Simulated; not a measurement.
System: CaC₂, space group Immm (No. 71).

Input file:
```
crystal:
  lattice:
    - [3.7306635829, 0.0427314978, -0.109373903]
    - [1.8186916965, 3.5952149461, -0.1606608344]
    - [0.2043324923, 0.8012564349, 7.103813374]
  atoms:
    - { symbol: Ca, position: [0.250015324, 1.0000030081, 0.7499935464] }
    - { symbol: Ca, position: [0.749984676, -3.0081e-06, 0.2500064536] }
    - { symbol: C, position: [0.0653528624, 0.3703524, 0.0648165162] }
    - { symbol: C, position: [0.9346471376, 0.6296476, 0.9351834838] }
    - { symbol: C, position: [0.4345949336, 0.6296357961, 0.4351778714] }
    - { symbol: C, position: [0.5654050664, 0.3703642039, 0.5648221286] }
kpoints:
  mp_grid: { grid: [6, 6, 4] }
hamiltonian:
  xc: pbesol
scf:
  occupations: { method: fixed }
phonons:
  method: dfpt
  dielectric: true
  qpoints: [[0, 0, 0]]
  rigid_motions: translations
```

Command:
```bash
dft run input.yaml --threads 4 --pin off --max-ram 5529MiB --backend cpu --events-out ev --progress --plain --runs-dir out
```

Calculation: perturbation theory at the zone centre of a relaxed insulator, optical modes (intensities summed over a level), dielectric tensors and Born charges, a negative frequency is imaginary, spin-unpolarised plane waves. Level: PBEsol.

periodic directions 3; potentials PAW; wave cutoff 420 eV; k mesh 6×6×4.

What does the calculation give for the infrared spectrum of the zone-centre phonons?

The strongest infrared line is at 278.0 cm⁻¹, followed by 259.3 (91 % of it) and 264.0 (82 % of it).

```
frequency (cm⁻¹)  infrared ((debye/Å)²/amu)
            61.4                          0
           160.4                          0
           213.5                          0
           220.6                          0
           233.9                          0
           239.2                          0
           258.0                      0.002
           259.3                       16.9
           264.0                       15.1
           278.0                       18.5
           315.1                          0
           325.9                          0
           340.7                          0
          1884.9                          0
          1886.5                          0
```

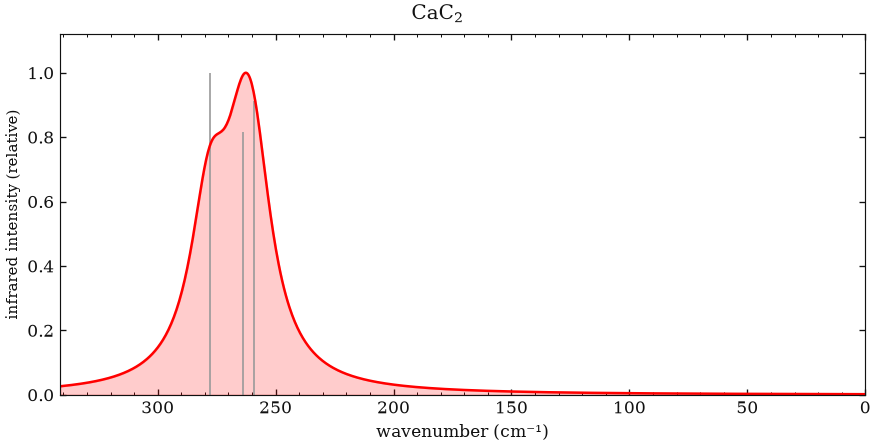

Lines are broadened by Lorentzians of 20 cm⁻¹ full width; the spectrum is scaled to its strongest line. These are zero-field (TO) frequencies; inactive modes don't show.

Cost: the PBEsol phonon run behind this took 81 s of wall time on 4 threads of Arm Neoverse V1, with a peak memory of 1 GiB. The host was shared with other jobs. The program was a development build.
